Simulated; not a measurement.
# Ga2O3 (C2/m): Ga_i (6-fold void), q = 0

How does the lattice of Ga2O3 (C2/m) respond to Ga_i (6-fold void) at charge 0, and which states lie at the filling edge? The model is a cell of 120 host atoms with 1 Ga put in.

Method: plane-wave PAW DFT, r2SCAN; relaxation and single points of a defect supercell.

In doubt: warnings of the run leave room for a lower electronic state (step 2), so energies may not be the lowest and differences between runs may mislead.

### Step 1. Starting point

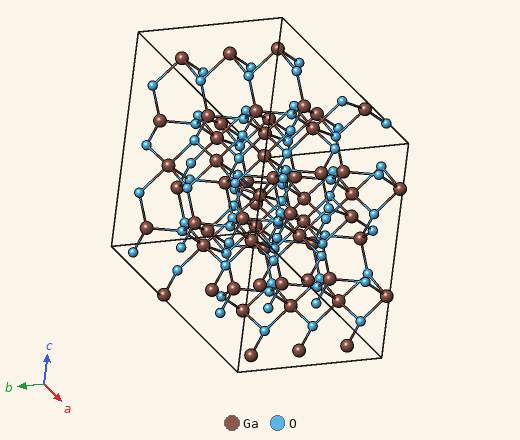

The starting structure, seen from a free direction (gallium brown, oxygen blue). Some periodic images of atoms are drawn too.

The cell holds 121 atoms: 49 Ga and 72 O. Cell: a = 12.253 Å, b = 9.117 Å, c = 11.616 Å, α = 90.0°, β = 103.8°, γ = 90.0°. It derives from Ga2O3 (space group C2/m). Nearest the centre at fractional (0.678, 0.667, 0.380): Ga121 at 0.00 Å, O96 at 1.90 Å, O56 at 1.90 Å, Ga88 at 1.90 Å, Ga48 at 1.90 Å, O100 at 1.90 Å, O90 at 2.11 Å, Ga84 at 2.55 Å.

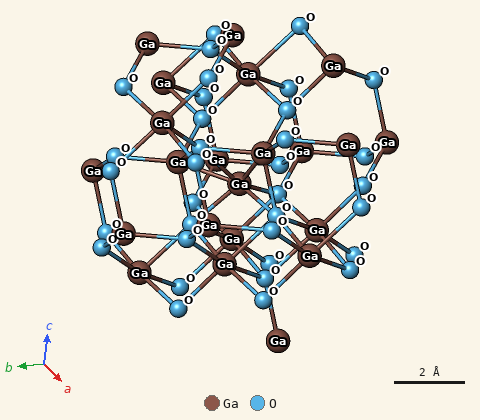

The atoms within 5 Å of the centre.

The host's dielectric constants go in as inputs: (4.07, 4.18, 4.18) for the electrons alone, principal values (10.78, 10.83, 13.86) with the ions, computed on the host (DFPT, PBEsol, on the r2SCAN cell), and a cell off the functional's own equilibrium shifts the ionic part.

The cell's shortest repeat is 9.1 Å.

Spin is on, and the cell's moment is fixed at 1 μB.

### Step 2. Relaxation, r2SCAN

Each atom starts 0.05 Å or so off its site in a random direction: a symmetric start keeps its symmetry, and would miss off-centre moves and Jahn–Teller distortions. Forces are taken at one point at (¼, ¼, ¼). The electron count is odd, so at least one spin is unpaired; this run locks the moment at 1 μB.

Input file q0_M1.relax/input.yaml:

```yaml
crystal:
  lattice:
    - [12.25319083, 0.0, -0.00523009]
    - [0.0, 3.03896096, 0.0]
    - [-1.38346229, 0.0, 5.64095242]
  atoms:
    - { symbol: Ga, position: [0.34129147, 0.0, 0.68554557] }
    - { symbol: Ga, position: [0.84129147, 0.5, 0.68554557] }
    - { symbol: Ga, position: [0.15870853, 0.5, 0.31445443] }
    - { symbol: Ga, position: [0.65870853, 0.0, 0.31445443] }
    - { symbol: Ga, position: [0.4094761, 0.5, 0.2051927] }
    - { symbol: Ga, position: [0.9094761, 0.0, 0.2051927] }
    - { symbol: Ga, position: [0.0905239, 0.0, 0.7948073] }
    - { symbol: Ga, position: [0.5905239, 0.5, 0.7948073] }
    - { symbol: O, position: [0.003746, 0.5, 0.74380369] }
    - { symbol: O, position: [0.503746, 0.0, 0.74380369] }
    - { symbol: O, position: [0.496254, 0.0, 0.25619631] }
    - { symbol: O, position: [0.996254, 0.5, 0.25619631] }
    - { symbol: O, position: [0.32666853, 0.5, 0.43647625] }
    - { symbol: O, position: [0.82666853, 0.0, 0.43647625] }
    - { symbol: O, position: [0.17333147, 0.0, 0.56352375] }
    - { symbol: O, position: [0.67333147, 0.5, 0.56352375] }
    - { symbol: O, position: [0.16419004, 0.0, 0.10911846] }
    - { symbol: O, position: [0.66419004, 0.5, 0.10911846] }
    - { symbol: O, position: [0.33580996, 0.5, 0.89088154] }
    - { symbol: O, position: [0.83580996, 0.0, 0.89088154] }
  supercell: [1, 3, 2]
  defects:
    - { interstitial: { symbol: Ga, position: [0.677995, 0.666667, 0.38046] } }
basis:
  ecutwfc: 500
  xc_grid: 2
hamiltonian:
  xc: r2scan
  pseudopotentials: { kind: paw, paw: { folder: soft_1 } }
kpoints:
  mp_grid: { grid: [1, 1, 1], shift: [0.25, 0.25, 0.25] }
magnetization:
  spin_polarized: true
  initial_magnetization: 1
  spin_locking: { lock_magnetization: hard }
scf:
  occupations: { method: fixed }
  max_iter: 60
output:
  forces: true
  charged_corrections:
    epsilon: [4.07, 4.18, 4.18]
    static_epsilon: [[11.02, 0.0, -0.83], [0.0, 10.83, 0.0], [-0.83, 0.0, 13.62]]
relax:
  f_tol: 0.02
  max_steps: 80
  random_displacement: { amplitude: 0.05, seed: 2959 }
checkpoint:
  write: "../q0_M1.relax.run"
  compress: false
  write_wavefunctions: true
  write_every: 100000
```

Command:

```bash
$ dft run input.yaml --threads 32 --pin off --max-ram 56524MiB --backend cuda --events-out ev --progress --plain --runs-dir out --max-vram 78GiB
```

Numbers of over 12 decimals in the logs are rounded to 6 here.

Log:

```text
[... repeated set-up lines and file paths are left out, and long positions are rounded to six places ...]
Warning: This run holds its total moment fixed (magnetization.spin_locking.lock_magnetization: hard) and mixes its density by anderson or broyden (scf.mixing.algorithm, typed or taken by auto). [...]
Engine: dft, aarch64-unknown-linux-gnu
Pseudopotentials: kind: paw
Pseudopotential: Ga, paw, valence charge 13, recommended cutoff 500 eV (meta_gga), soft_1/Ga.paw
Pseudopotential: O, paw, valence charge 6, recommended cutoff 500 eV (meta_gga), soft_1/O.paw
Functional definition: r2SCAN
  parameter k0 = 0.174
  parameter k1 = 0.065
  parameter a1 = 4.9479
  exchange = r2scan_x(k0 = k0, k1 = k1, a1 = a1)
  correlation = r2scan_c
[...]
Crystal: 121 atoms, lattice volume = 1260.180 Å³
Basis set: ecut = 500 eV, 32007 PW (Γ), exchange–correlation on 180×144×180 points (8 copies of the dense FFT grid, shifted against one another)
Bands: 656, of which v1, the nominal top of the filled ones, is band 535 counted from 1 (534 counted from 0)
Symmetry: 1 space group operations
k-points: 1
Non-local potential: Ga, projectors of the file, l = 0: 2, l = 1: 2, l = 2: 3, l = 3: 1
Non-local potential: O, projectors of the file, l = 0: 2, l = 1: 2, l = 2: 1
PAW form: soft (Blöchl's): semilocal exchange-correlation on the pseudo side does not see the compensation charge
PAW frozen core: Ga, regenerated for the run's functional (the file was generated under x = pbe(κ = 0.804, μ = 0.219515), c = pbe(β = 0.066725))
PAW frozen core: O, regenerated for the run's functional (the file was generated under x = pbe(κ = 0.804, μ = 0.219515), c = pbe(β = 0.066725))
PAW one-centre angular grid: Ga, 590 points (default); XC on 160 Gauss nodes
PAW one-centre angular grid: O, 302 points (default); XC on 160 Gauss nodes
Initial density: superposition of atomic densities (chi_scale 0.1, normalization cell, long waves kept (reshape's long-wave potential 0.48 eV rms))
Starting moments: Σ|m| = 1 μB on 121 of 121 sites
Initial wavefunctions: pseudopotential atomic-orbital guess
[...]
Functional: x = r2scan, c = r2scan; τ floored in thin density (d = 2e-4 eV/Å³)
SCF iter   1: F=—  HF=-226735.593073 eV  |F-HF|=—  |Δ(HF+E_count)|=         —  Δρ=6.60e-2 (↑6.51e-2 ↓6.60e-2)  dr2=1.17e2  dr2_τ=2.00e0  dr2_m=1.28e-1  M=1.000 μB ∫|m|=1.084 μB  β_m=1.20  ethr=3.10e-3  ⟨swp⟩=4.0  Hψ=3872  notcnv=0  defer=234
preconditioner: auto → Resta (q_TF=auto, 2.654 Å⁻¹)  ε∞=3.9  [insulator: Δε(μ)=0.711 eV  Ē_g=19.979 eV  n_scr=390 (ndim 8)  ℏωp=34.2 eV  f_vac=0.000  ε∞_Penn≈3.9]
spin=Collinear: Resta preconditioning applied to the charge; magnetization (m = ρ↑ − ρ↓) channel mixes plain (no charge-response kernel on spin).
SCF iter   2: F=—  HF=-226718.253382 eV  |F-HF|=—  |Δ(HF+E_count)|=    1.73e1  Δρ=4.39e-2 (↑4.39e-2 ↓4.39e-2)  dr2=5.17e1  dr2_τ=1.65e-1  dr2_m=7.56e-3  M=1.000 μB ∫|m|=1.144 μB  β_m=1.20  ethr=3.10e-3  ⟨swp⟩=2.0  Hψ=2475  notcnv=0  defer=235  κ⁻¹=1.0e0(r=1)
[...]
SCF iter  12: F=-226708.432612 eV  HF=-226708.432602 eV  |F-HF|=9.49e-6  |Δ(HF+E_count)|=   5.06e-5  Δρ=1.97e-5 (↑1.97e-5 ↓1.86e-5)  dr2=8.74e-6  dr2_τ=1.19e-7  dr2_m=5.43e-8  M=1.000 μB ∫|m|=1.154 μB  ethr=9.35e-10  ⟨swp⟩=3.0  Hψ=3458  notcnv=0
SCF 1 converged in 12 iterations: F = -226708.432612 eV  dr2 = 8.74e-6
  greatest PAW one-centre occupation: 0.997 electrons in one spin orbital (limit 2), on the Ga atom at site 120 (counted from 0), in its partial waves of l = 2
relax step   1: F+E_penalty+E_count = -226708.43261185 eV  Δ(F+E_penalty+E_count) = +0.000e0 eV  max|allowed force component| = 1.416e1 eV/Å  Δτ_max = 0.0000 Å  (12 SCF iters, dr2 threshold 1.00e-5 eV, accepted)
[... the SCF cycles and remarks between the steps are left out from here to the last step ...]
relax step   4: F+E_penalty+E_count = -226718.07818563 eV  Δ(F+E_penalty+E_count) = -5.408e-1 eV  max|allowed force component| = 6.789e-1 eV/Å  Δτ_max = 0.2000 Å  (8 SCF iters, dr2 threshold 1.00e-4 eV, accepted)
relax step   7: F+E_penalty+E_count = -226718.59132465 eV  Δ(F+E_penalty+E_count) = -1.604e-1 eV  max|allowed force component| = 3.832e-1 eV/Å  Δτ_max = 0.1957 Å  (8 SCF iters, dr2 threshold 1.00e-4 eV, accepted)
relax step  10: F+E_penalty+E_count = -226718.76698297 eV  Δ(F+E_penalty+E_count) = -7.813e-2 eV  max|allowed force component| = 2.309e-1 eV/Å  Δτ_max = 0.0971 Å  (11 SCF iters, accepted)
[...]
SCF 12 converged in 9 iterations: F = -226718.618876 eV  dr2 = 1.48e-6
[...]
relax step  13: F+E_penalty+E_count = -226718.77854579 eV  Δ(F+E_penalty+E_count) = -2.555e-3 eV  max|allowed force component| = 8.073e-2 eV/Å  Δτ_max = 0.0216 Å  (11 SCF iters, accepted)
[...]
SCF 15 converged in 10 iterations: F = -226718.780031 eV  dr2 = 3.39e-8
[...]
SCF converged after 2 iterations
[...]
- { symbol: Ga, position: [0.657496, 0.330500, 0.658162] }
    - { symbol: Ga, position: [0.405529, 0.497197, 0.599776] }
    - { symbol: Ga, position: [0.909335, 0.332039, 0.602063] }
    - { symbol: Ga, position: [0.089951, 0.333486, 0.894835] }
    - { symbol: Ga, position: [0.588593, 0.499597, 0.900965] }
    - { symbol: O, position: [0.003653, 0.501571, 0.870808] }
    - { symbol: O, position: [0.503615, 0.333031, 0.872638] }
    - { symbol: O, position: [0.495335, 0.333367, 0.627299] }
    - { symbol: O, position: [1.004308, 0.490825, 0.634000] }
    - { symbol: O, position: [0.327968, 0.499661, 0.719365] }
    - { symbol: O, position: [0.825396, 0.334899, 0.717041] }
    - { symbol: O, position: [0.175181, 0.331566, 0.781960] }
    - { symbol: O, position: [0.672027, 0.500926, 0.785573] }
    - { symbol: O, position: [0.168248, 0.331325, 0.554503] }
    - { symbol: O, position: [0.657547, 0.501229, 0.559290] }
    - { symbol: O, position: [0.335331, 0.500384, 0.945057] }
    - { symbol: O, position: [0.834447, 0.332951, 0.943627] }
    - { symbol: Ga, position: [0.327931, 0.667030, 0.342295] }
    - { symbol: Ga, position: [0.846217, 0.841462, 0.334724] }
    - { symbol: Ga, position: [0.156466, 0.835668, 0.154763] }
    - { symbol: Ga, position: [0.658218, 0.666809, 0.156311] }
    - { symbol: Ga, position: [0.406790, 0.833308, 0.102617] }
    - { symbol: Ga, position: [0.908409, 0.666876, 0.101274] }
    - { symbol: Ga, position: [0.089072, 0.666816, 0.398740] }
    - { symbol: Ga, position: [0.577925, 0.827073, 0.385002] }
    - { symbol: O, position: [0.006101, 0.836327, 0.371353] }
    - { symbol: O, position: [0.481530, 0.667077, 0.359709] }
    - { symbol: O, position: [0.495533, 0.666809, 0.126463] }
    - { symbol: O, position: [0.994421, 0.833538, 0.126520] }
    - { symbol: O, position: [0.322062, 0.837546, 0.215757] }
    - { symbol: O, position: [0.829191, 0.666811, 0.222970] }
    - { symbol: O, position: [0.167911, 0.667003, 0.279590] }
    - { symbol: O, position: [0.673087, 0.839483, 0.275439] }
    - { symbol: O, position: [0.164455, 0.666873, 0.055414] }
    - { symbol: O, position: [0.667678, 0.832642, 0.054642] }
    - { symbol: O, position: [0.328325, 0.836746, 0.444520] }
    - { symbol: O, position: [0.866173, 0.666371, 0.460035] }
    - { symbol: Ga, position: [0.341020, 0.666926, 0.843360] }
    - { symbol: Ga, position: [0.841833, 0.834440, 0.843418] }
    - { symbol: Ga, position: [0.164517, 0.836756, 0.657882] }
    - { symbol: Ga, position: [0.646394, 0.667053, 0.678041] }
    - { symbol: Ga, position: [0.405586, 0.836610, 0.599792] }
    - { symbol: Ga, position: [0.937459, 0.666712, 0.627290] }
    - { symbol: Ga, position: [0.092986, 0.666979, 0.899147] }
    - { symbol: Ga, position: [0.588547, 0.834226, 0.901060] }
    - { symbol: O, position: [0.003601, 0.832369, 0.870853] }
    - { symbol: O, position: [0.503304, 0.666915, 0.871042] }
    - { symbol: O, position: [0.489061, 0.666861, 0.625790] }
    - { symbol: O, position: [1.004288, 0.842535, 0.633907] }
    - { symbol: O, position: [0.327971, 0.834019, 0.719363] }
    - { symbol: O, position: [0.826486, 0.666760, 0.714440] }
    - { symbol: O, position: [0.173519, 0.666912, 0.781568] }
    - { symbol: O, position: [0.672067, 0.832906, 0.785794] }
    - { symbol: O, position: [0.162947, 0.666718, 0.555595] }
    - { symbol: O, position: [0.657335, 0.832675, 0.559472] }
    - { symbol: O, position: [0.335366, 0.833513, 0.945085] }
    - { symbol: O, position: [0.835355, 0.666929, 0.943977] }
    - { symbol: Ga, position: [0.723683, 0.666836, 0.483630] }
```

Wall time 35 s (1 × NVIDIA GB200 with 32 threads of Arm Neoverse V2, shared host); peak memory 4.1 GiB.

The steps of the relaxation:

```tsv
step	energy less that of the first step (eV)	largest force component (eV/Å)
1	0.0000	14.1637
2	-6.9343	5.4632
3	-9.1048	2.0232
4	-9.6456	0.6789
5	-9.8483	0.4845
6	-9.9983	0.5975
7	-10.1587	0.3832
8	-10.2562	0.5061
9	-10.1897	1.3348
10	-10.3344	0.2309
11	-10.3434	0.1248
12	-10.1863	0.6372
13	-10.3459	0.0807
14	-10.3388	0.2315
15	-10.3474	0.0184
```

Relaxation steps 9, 12, 14 were tried and not accepted.

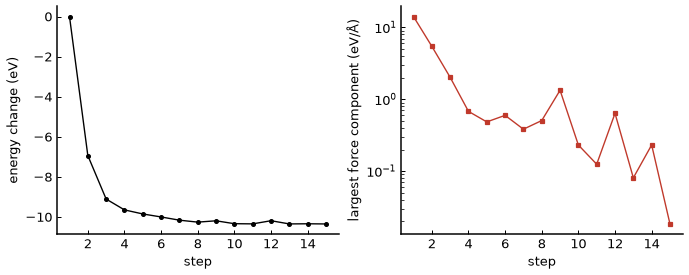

Energy and largest force along the relaxation.

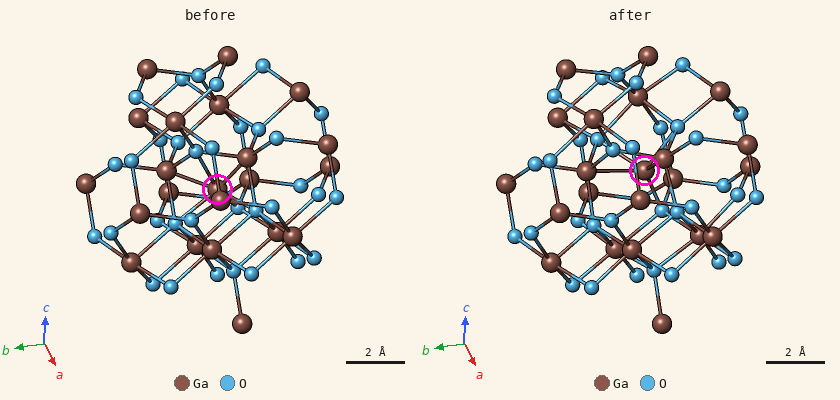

Before and after: the atoms that start within 5 Å of the centre. Ga121, which moves most, is ringed if it is among them.

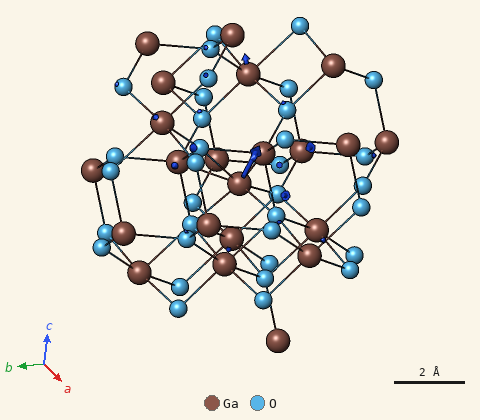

Displacements in the relaxation from the typed sites near the centre, exaggerated, the mean shift taken out; the longest in the cell stands for 1.19 Å.

The atoms that moved most (Å, from the sites as typed, ahead of the random displacement, the mean shift of all atoms taken out):

```tsv
atom	dx	dy	dz	length
Ga121	0.277	0.000	1.158	1.191
Ga106	0.277	-0.002	0.273	0.389
O100	0.334	-0.005	0.159	0.370
Ga104	-0.206	0.002	0.229	0.308
O90	-0.236	0.002	-0.143	0.276
Ga48	-0.120	0.060	-0.148	0.200
Ga88	-0.117	-0.059	-0.145	0.196
Ga81	-0.160	0.001	-0.011	0.160
```

The largest force component ends at 0.0184 eV/Å, within the tolerance of 0.02 eV/Å. The energy fell by 10.35 eV, counted from the randomly displaced start.

Neighbours of Ga121 at the end:

```tsv
atom	distance (Å)
O100	1.831
O78	2.012
O118	2.016
Ga88	2.379
Ga48	2.381
Ga104	2.649
O114	2.677
Ga106	2.750
```

### Step 3. Single point

The relaxed structure is kept and the sampling changed to a 2×2×2 shifted mesh. This run also reports how far each state near the gap is spread, and the spin density at the nuclei.

The sampling is now a 2×2×2 shifted mesh.

Input file q0_M1.point/input.yaml:

```yaml
crystal:
  checkpoint: "../q0_M1.relax.run"
  host: checkpoint
basis:
  ecutwfc: 500
  xc_grid: 2
hamiltonian:
  xc: r2scan
  pseudopotentials: { kind: paw, paw: { folder: soft_1 } }
kpoints:
  mp_grid: { grid: [2, 2, 2], shift: [0.5, 0.5, 0.5] }
magnetization:
  spin_polarized: true
  initial_magnetization: 1
  spin_locking: { lock_magnetization: hard }
scf:
  occupations: { method: fermi_dirac, width: 0.01 }
  max_iter: 60
output:
  forces: true
  eigenvalues: true
  charged_corrections:
    epsilon: [4.07, 4.18, 4.18]
    static_epsilon: [[11.02, 0.0, -0.83], [0.0, 10.83, 0.0], [-0.83, 0.0, 13.62]]
    defect_position: [0.677995, 0.666667, 0.38046]
  eigenstates: { localisation: true }
  populations: true
  efg: {}
checkpoint:
  read: "../q0_M1.relax.run"
  write: "../q0_M1.point.run"
  compress: false
  write_wavefunctions: false
  write_every: 100000
```

Log:

```text
[...]
crystal.checkpoint: the structure is that of <dir>, a `relax` run, at its step 15: its result, under r2scan at a charge of 0 e; 121 atoms read, 0 with a starting moment; crystal.structure_sha256 for t [...]
[...]
Crystal: 121 atoms, lattice volume = 1260.180 Å³
Basis set: ecut = 500 eV, 32007 PW (Γ), exchange–correlation on 180×144×180 points (8 copies of the dense FFT grid, shifted against one another)
Bands: 656, of which v1, the nominal top of the filled ones, is band 535 counted from 1 (534 counted from 0)
[...]
k-points: 4 of 8 (time reversal used)
[...]
SCF iter   1: F=—  HF=-226718.836120 eV  |F-HF|=—  |Δ(HF+E_count)|=         —  Δρ=3.08e-4 (↑3.08e-4 ↓5.72e-5)  dr2=1.01e-3  dr2_τ=1.28e-5  dr2_m=3.23e-4  M=1.000 μB ∫|m|=1.139 μB  β_m=1.20  ethr=1.36e [...]
[...]
SCF 1 converged in 8 iterations: F = -226718.839313 eV  dr2 = 3.21e-8
[...]
SCF converged after 8 iterations
[...]
--- Löwdin populations: 121 sites ---
[...]
spilling = 0.002684 (of n_electrons = 1069.000000)
[...]
```

The job ended after 16 s (1 × NVIDIA GB200 with 32 threads; peak memory 5.3 GiB).

Under r2SCAN at a 2×2×2 shifted mesh the largest force component on this structure is 0.05 eV/Å.

From eigenstates.tsv, first k-point; energies on the run's zero. The participation number counts the atoms that a state is spread over, of 121; bands count from 0.

```tsv
spin	band	energy (eV)	occupation	participation	largest share on	share
down	528	7.716	1.00	36.5	O69	0.06
down	529	7.764	1.00	32.8	O51	0.07
down	530	7.769	1.00	31.4	O11	0.08
down	531	7.790	1.00	19.2	O32	0.11
down	532	7.853	1.00	40.0	O90	0.06
down	533	10.172	1.00	9.7	Ga121	0.25
down	534	11.890	0.00	107.9	Ga121	0.03
down	535	12.623	0.00	106.4	Ga28	0.02
down	536	12.747	0.00	100.4	Ga121	0.03
down	537	13.206	0.00	46.4	Ga121	0.07
down	538	13.524	0.00	41.6	Ga121	0.09
up	529	7.754	1.00	33.5	O51	0.07
up	530	7.759	1.00	29.9	O11	0.09
up	531	7.780	1.00	19.5	O32	0.11
up	532	7.843	1.00	39.8	O90	0.06
up	533	10.093	1.00	9.6	Ga121	0.25
up	534	11.848	1.00	107.3	Ga121	0.03
up	535	12.589	0.00	106.2	Ga28	0.02
up	536	12.712	0.00	101.5	Ga121	0.03
up	537	13.166	0.00	46.2	Ga121	0.08
up	538	13.492	0.00	41.7	Ga121	0.09
up	539	13.690	0.00	77.4	Ga107	0.04
```

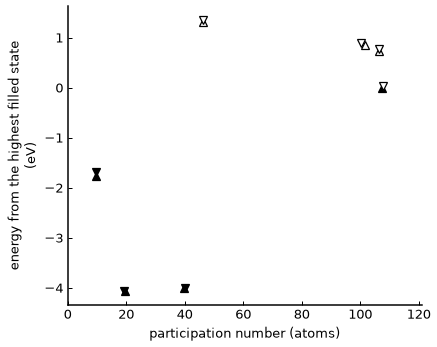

States next to the filling edge at the first k-point: energy against spread. Filled marks are occupied, open marks empty; triangles up and down are the spins.

The atoms' spheres hold 0.48 of the 1 μB, none over 0.02 μB.

Contact couplings A = (2/3) μ0 ge μB gN μN ρs / (2S h), for each element's most abundant magnetic isotope:

```tsv
atom	isotope	distance from the centre (Å)	contact spin density (e/Å³)	A (MHz)
Ga102	69Ga	5.49	1.50	239.4
Ga62	69Ga	5.49	1.50	239.0
Ga106	69Ga	3.74	1.49	237.9
Ga82	69Ga	2.76	1.47	234.5
Ga42	69Ga	2.76	1.46	233.0
Ga26	69Ga	4.53	1.31	209.3
Ga66	69Ga	4.53	1.30	207.0
Ga2	69Ga	5.04	1.29	206.3
Ga86	69Ga	4.78	1.28	204.5
Ga22	69Ga	6.95	1.25	199.3
```

From the caveats of place-levels on the r2SCAN run of this state at a 2×2×2 shifted mesh, each cut to its opening words:

- charge 0 (1 μB): a band-filling correction moves a carrier to the host's band edge, which changes its energy by -0.731 eV
- charge 0 (1 μB): its alignment with the host at atomic sites is doubtful: the mean over the far sites moves by -0.0616 eV from their farther parts to their nearer, more than [...]
- charge 0 (1 μB): its displacements don't fall off away from the defect: farther atoms stand 0.03 Å off the host's places
- charge 0 (1 μB): its moments are held at its close (magnetization.spin_locking), by a field of 0.039 eV a Bohr magneton, and its energy and levels are of the state that this [...]
- charge 0 (1 μB): flagged: stability check not made

### Step 4. Results

| Property | Result |
| --- | --- |
| charge | 0 |
| total moment | 1.00 μB, locked in the input |
| energy gained in the first finished relaxation of this state as set up | 10.35 eV, from the start as set up |
| largest displacement from the places given at the start | 1.19 Å |
| neighbours of Ga121 | O 1.83, O 2.01, O 2.02, Ga 2.38, Ga 2.38, Ga 2.65, O 2.68 Å |
| states at the filling edge | highest filled above lowest empty |

What this shows: At charge 0 the cell relaxes by 10.35 eV from its start (a figure that depends in part on that start) in its first finished relaxation; after the last one (r2SCAN) atoms stand up to 1.19 Å from the places given at the start. place-levels (r2SCAN) holds charge 0 at 1 μB, and puts (+1/0) at 3.06 eV (with band filling) above the valence top, with a gap of 3.04 eV. The energy fell by 10.347 eV from the randomly displaced start; against the sites as typed, Ga121 ends farthest off, by 1.19 Å, once the mean shift is taken out. Ga121 ends 1.20 Å from where it was put, so the defect's name tells the start alone. Under r2SCAN at a 2×2×2 shifted mesh, the highest filled level lies above the lowest empty one, over k-points or spin channels, under a smearing of 0.01 eV. Under r2SCAN at a 2×2×2 shifted mesh, the place-levels run that reads this state adds a band-filling term of -0.73 eV, which it does where it finds carriers beyond a band edge of the host. Under r2SCAN the spin or a carrier reads as spread out; as far as it is, those hyperfine couplings shrink as the cell grows and aren't those of a centre alone. Keep in mind: r2SCAN makes the gap too small and tends to spread out bound carriers.

[Logs are printed without paths, hosts, clocks, repeated set-up lines and the standing remarks that a program may print on its own settings, such as how far it seeks lower states.]

[Hosts, paths, dates, database ids (printed as entryN), source tags and the programs' standing remarks are cut or masked in the printed files.]

[A defect's name tells the site on which it was built; relaxed atoms can leave that site.]

[For some hosts the program warned that the k-mesh of the response run may be too coarse for force constants and the static dielectric constant; such warnings are not shown here.]
